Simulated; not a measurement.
## Cr$_{2}$B: geometry relaxation (part 1 of 2)

The run: geometry relaxation of Cr$_{2}$B (I4/mcm, 6 atoms in the cell). Method and program: DFT LDA, scalar-relativistic, plane waves, PAW, spin-polarised.

The structure derives from an entry of the Crystallography Open Database. It belongs to a series of runs on one base structure; here: volume × 1.02.

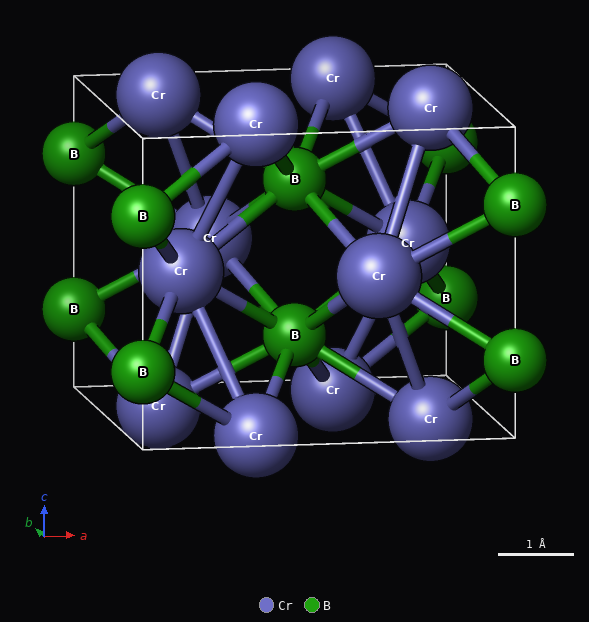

Fig. 1: The starting structure (ball-and-stick view of the cell 2 times as large as that of the calculation, set on its symmetry axes, seen slightly off an axis). An atom can appear more than once, as a periodic image.

**Summary**

| quantity | value |
| --- | --- |
| outcome | converged |
| space group (tolerance 0.01 Å) | I4/mcm (140) |
| electrons treated | 62 |
| free energy | −13594.2931 eV |
| Fermi energy | 18.924 eV |
| gap on the k-point mesh | none (metallic) |
| net moment of the cell | 0.00 μB |
| integrated absolute moment | 0.00 μB |
| pressure | −6.26 GPa |
| final volume | 54.49 Å³ |
| largest force (length of the vector) at the end | under 0.001 eV/Å |
| final cell | a = 4.166 Å, b = 4.166 Å, c = 4.166 Å, α = 104.96°, β = 104.96°, γ = 118.94° |
| hardware | 4 threads of Arm Neoverse V1, 24 GiB of memory available, shared host |
| wall time | 28 s (CPU time 1.8 min) |
| peak memory | 0.61 GiB |

Warnings of the run: some starting moments were not kept. The cell is under a tension of 6.3 GPa at this level, so it is not at its equilibrium volume.

**Input**
```yaml
crystal:
  lattice:
    - [-2.5372373877, 2.5372373877, 2.1160868783]
    - [2.5372373877, -2.5372373877, 2.1160868783]
    - [2.5372359638, 2.5372359638, -2.1160868783]
  atoms:
    - { symbol: Cr, position: [0.6650220406, 0.1650220406, 0.8300440813], spin: 0.05 }
    - { symbol: Cr, position: [0.1650218651, 0.3349781349, 0.5], spin: -0.05 }
    - { symbol: Cr, position: [0.3349779594, 0.8349779594, 0.1699559187], spin: 0.05 }
    - { symbol: Cr, position: [0.8349781349, 0.6650218651, 0.5], spin: -0.05 }
    - { symbol: B, position: [0.25, 0.25, 0.0] }
    - { symbol: B, position: [0.75, 0.75, 0.0] }
basis:
  ecutwfc: 420
  ecutrho_ratio: 4
kpoints:
  mp_grid: { grid: [8, 8, 8] }
hamiltonian:
  xc: lda
scf:
  occupations: { method: gaussian, width: 0.05 }
output:
  forces: true
  stress: true
  eigenvalues: true
  populations: true
magnetization:
  spin_polarized: true
relax:
  f_tol: 0.01
  max_steps: 40
  cell: { stress_tol: 0.1, fix: [volume] }
```

Launched with:
```bash
dft run input.yaml --threads 4 --pin off --max-ram 8192MiB --backend cpu --events-out ev --progress --plain --runs-dir out
```

**The program's output**
```
Engine: dft, aarch64-unknown-linux-gnu
Pseudopotentials: kind: paw
Pseudopotential: Cr, paw, valence charge 14, recommended cutoff 420 eV (normal), Cr.paw
Pseudopotential: B, paw, valence charge 3, recommended cutoff 420 eV (normal), B.paw
Functional definition: SPW92
  exchange = slater_x
  correlation = pw_c
Crystal: 6 atoms, lattice volume = 54.490 Å³
Basis set: ecut = 420 eV, 1035 PW (Γ)
Bands: 38, of which v1, the nominal top of the filled ones, is band 31 counted from 1 (30 counted from 0)
Symmetry: 8 space group operations
Space group: Fmmm (ITA 69), of the structure as read, at distance tolerance 3.8e-5 Å
Magnetic group: BNS 140.544 (UNI 1204), of the structure as read, at distance tolerance 3.8e-5 Å
k-points: 95 of 512
Non-local potential: Cr, projectors of the file, l = 0: 3, l = 1: 2, l = 2: 3, l = 3: 1
Non-local potential: B, projectors of the file, l = 0: 2, l = 1: 2, l = 2: 1
PAW form: soft (Blöchl's): semilocal exchange-correlation on the pseudo side does not see the compensation charge
PAW frozen core: Cr, regenerated for the run's functional, and the local potential with it (the file was generated under x = pbe(κ = 0.804, μ = 0.2195149727645171), c = pbe(β = 0.06672455060314922))
PAW frozen core: B, regenerated for the run's functional, and the local potential with it (the file was generated under x = pbe(κ = 0.804, μ = 0.2195149727645171), c = pbe(β = 0.06672455060314922))
PAW one-centre angular grid: Cr, 590 points (default); XC on 64 Gauss nodes
PAW one-centre angular grid: B, 110 points (default); XC on 64 Gauss nodes
Initial density: superposition of atomic densities (chi_scale 0.1, normalization cell)
Starting moments: Σ|m| = 0.2 μB on 4 of 6 sites
Starting magnetic order: altermagnet, d-wave, planar spin-momentum locking; spin-degenerate planes through Γ normal to [0 1 1], [1 0 1] of the run's lattice
Initial wavefunctions: pseudopotential atomic-orbital guess
Functional: x = slater, c = lda
SCF iter   1: F=—  HF=-13611.096958 eV  |F-HF|=—  |Δ(HF+E_count)|=         —  Δρ=1.52e-1 (↑1.52e-1 ↓1.52e-1)  dr2=5.31e1  dr2_m=1.30e-3  M=0.000 μB ∫|m|=0.106 μB  β_m=0.30  ethr=3.10e-3  ⟨swp⟩=5.3  Hψ=24352  notcnv=0
Mixer restart at iter 1: flushing history
preconditioner: auto → Kerker (q_TF=auto, 2.788 Å⁻¹)  [metal: Δε(μ)=0.007 eV  Ē_g=6.391 eV  σ=0.050 eV  W_gap=0.08  n_scr=16 (ndim 8)  ℏωp=27.6 eV  f_vac=0.000  D(μ)=6.34/eV (n_scr^D=70)]
spin=Collinear: Kerker preconditioning applied to the charge; magnetization (m = ρ↑ − ρ↓) channel mixes plain (no charge-response kernel on spin).
SCF iter   2: F=—  HF=-13598.274071 eV  |F-HF|=—  |Δ(HF+E_count)|=    1.28e1  Δρ=6.98e-2 (↑6.98e-2 ↓6.98e-2)  dr2=1.21e1  dr2_m=6.19e-4  M=0.000 μB ∫|m|=0.101 μB  β_m=0.41  ethr=3.10e-3  ⟨swp⟩=3.0  Hψ=17379  notcnv=0  defer=288
SCF iter   3: F=—  HF=-13593.849469 eV  |F-HF|=—  |Δ(HF+E_count)|=    4.42e0  Δρ=1.76e-2 (↑1.76e-2 ↓1.76e-2)  dr2=2.68e-1  dr2_m=2.48e-4  M=-0.000 μB ∫|m|=0.085 μB  β_m=0.67  ethr=3.10e-3  ⟨swp⟩=2.6  Hψ=14844  notcnv=0  defer=294
SCF iter   4: F=—  HF=-13594.293200 eV  |F-HF|=—  |Δ(HF+E_count)|=         —  Δρ=4.21e-3 (↑4.19e-3 ↓4.21e-3)  dr2=2.91e-2  dr2_m=7.28e-4  M=-0.000 μB ∫|m|=0.025 μB  β_m=0.67  ethr=4.32e-4  ⟨swp⟩=3.1  Hψ=15405  notcnv=0  defer=284
Mixer restart at iter 4: flushing history
SCF iter   5: F=—  HF=-13594.284605 eV  |F-HF|=—  |Δ(HF+E_count)|=   8.59e-3  Δρ=4.58e-3 (↑4.58e-3 ↓4.57e-3)  dr2=2.94e-2  dr2_m=1.90e-4  M=0.000 μB ∫|m|=0.014 μB  β_m=0.60  ethr=4.69e-5  ⟨swp⟩=2.2  Hψ=14186  notcnv=0  defer=284
SCF iter   6: F=—  HF=-13594.291152 eV  |F-HF|=—  |Δ(HF+E_count)|=   6.55e-3  Δρ=1.35e-3 (↑1.35e-3 ↓1.34e-3)  dr2=1.65e-3  dr2_m=1.14e-4  M=0.000 μB ∫|m|=0.011 μB  β_m=0.80  ethr=4.69e-5  ⟨swp⟩=2.0  Hψ=10902  notcnv=0  defer=284
SCF iter   7: F=—  HF=-13594.292853 eV  |F-HF|=—  |Δ(HF+E_count)|=   1.70e-3  Δρ=1.56e-4 (↑1.29e-4 ↓1.56e-4)  dr2=2.32e-5  dr2_m=2.97e-6  M=0.000 μB ∫|m|=0.002 μB  β_m=0.87  ethr=2.66e-6  ⟨swp⟩=2.0  Hψ=9988  notcnv=0  defer=284
SCF iter   8: F=—  HF=-13594.292964 eV  |F-HF|=—  |Δ(HF+E_count)|=   1.12e-4  Δρ=1.23e-4 (↑1.23e-4 ↓8.63e-5)  dr2=1.91e-5  dr2_m=8.70e-7  M=0.000 μB ∫|m|=0.001 μB  β_m=0.94  ethr=3.74e-8  ⟨swp⟩=2.0  Hψ=13279  notcnv=0  defer=284
SCF iter   9: F=—  HF=-13594.292964 eV  |F-HF|=—  |Δ(HF+E_count)|=   7.51e-7  Δρ=9.87e-5 (↑7.20e-5 ↓9.87e-5)  dr2=1.43e-5  dr2_m=1.04e-7  M=-0.000 μB ∫|m|=0.000 μB  β_m=0.72  ethr=3.08e-8  ⟨swp⟩=2.2  Hψ=12437  notcnv=0  defer=284
SCF iter  10: F=—  HF=-13594.292964 eV  |F-HF|=—  |Δ(HF+E_count)|=   1.20e-7  Δρ=7.58e-6 (↑4.57e-6 ↓7.58e-6)  dr2=5.45e-8  dr2_m=6.73e-9  M=0.000 μB ∫|m|=0.000 μB  β_m=0.86  ethr=2.31e-8  ⟨swp⟩=2.1  Hψ=9964  notcnv=0  defer=284
SCF iter  11: F=—  HF=-13594.292964 eV  |F-HF|=—  |Δ(HF+E_count)|=   1.87e-8  Δρ=2.74e-6 (↑1.42e-6 ↓2.74e-6)  dr2=1.02e-8  dr2_m=4.24e-10  M=-0.000 μB ∫|m|=0.000 μB  β_m=0.93  ethr=8.79e-11  ⟨swp⟩=2.0  Hψ=9933  notcnv=0  defer=284
SCF iter  12: F=-13594.292964 eV  HF=-13594.292964 eV  |F-HF|=2.98e-8  |Δ(HF+E_count)|=  9.55e-10  Δρ=3.27e-6 (↑3.27e-6 ↓3.19e-6)  dr2=3.13e-8  dr2_m=8.49e-13  M=-0.000 μB ∫|m|=0.000 μB  ethr=1.64e-11  ⟨swp⟩=7.2  Hψ=23796  notcnv=0
WARN: the starting moments were not kept: the SCF closed with an absolute magnetisation of 2.1e-6 μB, where they sum to 0.2 μB in size (4 sites). That is at most 0.1 of that sum. Measured as dr2_m measures the in/out step, that magnetisation stands 1.1e-12 eV from none, at or under the dr2_threshold of 1.0e-7 eV: it is no larger than a step whose dr2_m would equal this threshold. The system may hold no moment; this SCF shows only that its start led to no more than that. To try another start: raise the starting moments (crystal.atoms[].spin, magnetization.per_species, magnetization.initial_magnetization, or on a non-collinear deck that types none of these the spinor_matrix: blocks that start its atoms; where the total moment is fixed, keep their sum and leave initial_magnetization as it is; typed ones take the place of any that the run laid by itself, positive ones on a crystal's lanthanoids without a Hubbard term where scf.initial_density.shell_occupations: [] is typed) or, if the notice of its spin-set hold's release reads "site moments contracting" or "site moments show no strong build", lengthen the hold (scf.mixing.spin_hold: { on: { confirm: 4 } }). Each may lead to a state that holds a moment. A second SCF, from the converged charge density, with the starting moments and any scf.initial_density.shell_occupations laid on it anew, would have followed, and was not run: the deck does not ask for one (magnetization.retry_lost_moments is false, the default). To let it run, set magnetization.retry_lost_moments: true and run the deck again, where that key's refused combinations let it; where memory then withholds it, that run's warning says so.
SCF 1 converged in 12 iterations: F = -13594.292964 eV  dr2 = 3.13e-8
  greatest PAW one-centre occupation: 1.000 electrons in one spin orbital (limit 2), on the Cr atom at site 3 (counted from 0), in its partial waves of l = 0
relax step   1: F+E_penalty+E_count = -13594.29296356 eV  Δ(F+E_penalty+E_count) = +0.000e0 eV  max|allowed force component| = 2.534e-2 eV/Å  Δτ_max = 0.0000 Å  P = -6.314 GPa  Ω = 54.490 Å³  fix = [volume]  reactions: volume -6.314 GPa  (12 SCF iters, dr2 threshold 1.00e-7 eV, accepted)
Initial density: handed on by an earlier stage of this run
Starting moments: Σ|m| = 0.2 μB on 4 of 6 sites; this step starts from the density that it was given
Initial wavefunctions: those handed on with the density
iter 1 solved again at ethr=4.37e-8 eV; its pass at ethr=3.10e-3 eV (dr2=2.71e-5 eV) is discarded
SCF iter   1: F=—  HF=-13594.293076 eV  |F-HF|=—  |Δ(HF+E_count)|=         —  Δρ=1.35e-4 (↑1.35e-4 ↓1.35e-4)  dr2=2.67e-5  dr2_m=3.93e-8  M=-0.000 μB ∫|m|=0.000 μB  β_m=0.65  ethr=4.37e-8  ⟨swp⟩=2.0  Hψ=28304  notcnv=0
preconditioner: auto → Kerker (q_TF=auto, 2.115 Å⁻¹)  [metal: Δε(μ)=0.011 eV  Ē_g=4.640 eV  σ=0.050 eV  W_gap=0.13  n_scr=12 (ndim 8)  ℏωp=27.6 eV  f_vac=0.000  D(μ)=5.71/eV (n_scr^D=70)]
spin=Collinear: Kerker preconditioning applied to the charge; magnetization (m = ρ↑ − ρ↓) channel mixes plain (no charge-response kernel on spin).
SCF iter   2: F=—  HF=-13594.293068 eV  |F-HF|=—  |Δ(HF+E_count)|=   7.92e-6  Δρ=4.69e-5 (↑4.69e-5 ↓4.69e-5)  dr2=2.66e-6  dr2_m=5.26e-9  M=-0.000 μB ∫|m|=0.000 μB  β_m=0.53  ethr=4.31e-8  ⟨swp⟩=2.0  Hψ=11540  notcnv=0
SCF iter   3: F=—  HF=-13594.293069 eV  |F-HF|=—  |Δ(HF+E_count)|=   2.08e-7  Δρ=1.99e-5 (↑1.99e-5 ↓1.99e-5)  dr2=5.85e-7  dr2_m=9.82e-10  M=-0.000 μB ∫|m|=0.000 μB  β_m=0.57  ethr=4.29e-9  ⟨swp⟩=2.7  Hψ=12683  notcnv=0
SCF iter   4: F=—  HF=-13594.293069 eV  |F-HF|=—  |Δ(HF+E_count)|=   1.50e-7  Δρ=6.63e-6 (↑6.63e-6 ↓6.63e-6)  dr2=6.38e-8  dr2_m=2.52e-11  M=-0.000 μB ∫|m|=0.000 μB  β_m=0.66  ethr=9.44e-10  ⟨swp⟩=2.0  Hψ=10108  notcnv=0
SCF iter   5: F=—  HF=-13594.293069 eV  |F-HF|=—  |Δ(HF+E_count)|=   5.82e-8  Δρ=1.18e-6 (↑1.18e-6 ↓1.18e-6)  dr2=2.44e-9  dr2_m=5.83e-13  M=0.000 μB ∫|m|=0.000 μB  β_m=0.78  ethr=1.03e-10  ⟨swp⟩=2.0  Hψ=9949  notcnv=0
SCF iter   6: F=-13594.293069 eV  HF=-13594.293069 eV  |F-HF|=1.82e-10  |Δ(HF+E_count)|=   2.51e-9  Δρ=3.32e-7 (↑3.32e-7 ↓3.32e-7)  dr2=1.99e-10  dr2_m=2.47e-14  M=-0.000 μB ∫|m|=0.000 μB  ethr=3.94e-12  ⟨swp⟩=1.0  Hψ=18426  notcnv=0
the starting moments were not kept: the SCF closed with an absolute magnetisation of 5.5e-8 μB, where they sum to 0.2 μB in size (4 sites). That is at most 0.1 of that sum. Measured as dr2_m measures the in/out step, that magnetisation stands 5.0e-16 eV from none, at or under the dr2_threshold of 4.0e-8 eV: it is no larger than a step whose dr2_m would equal this threshold.
SCF 2 converged in 6 iterations: F = -13594.293069 eV  dr2 = 1.99e-10
  greatest PAW one-centre occupation: 1.000 electrons in one spin orbital (limit 2), on the Cr atom at site 2 (counted from 0), in its partial waves of l = 0
relax step   2: F+E_penalty+E_count = -13594.29306861 eV  Δ(F+E_penalty+E_count) = -1.051e-4 eV  max|allowed force component| = 1.565e-2 eV/Å  Δτ_max = 0.0009 Å  P = -6.294 GPa  Ω = 54.490 Å³  energy of the carried Pulay correction = +4.574e-17 eV  fix = [volume]  reactions: volume -6.294 GPa  (6 SCF iters, dr2 threshold 4.01e-8 eV, accepted)
iter 1 solved again at ethr=1.03e-7 eV; its pass at ethr=3.10e-3 eV (dr2=6.41e-5 eV) is discarded
```
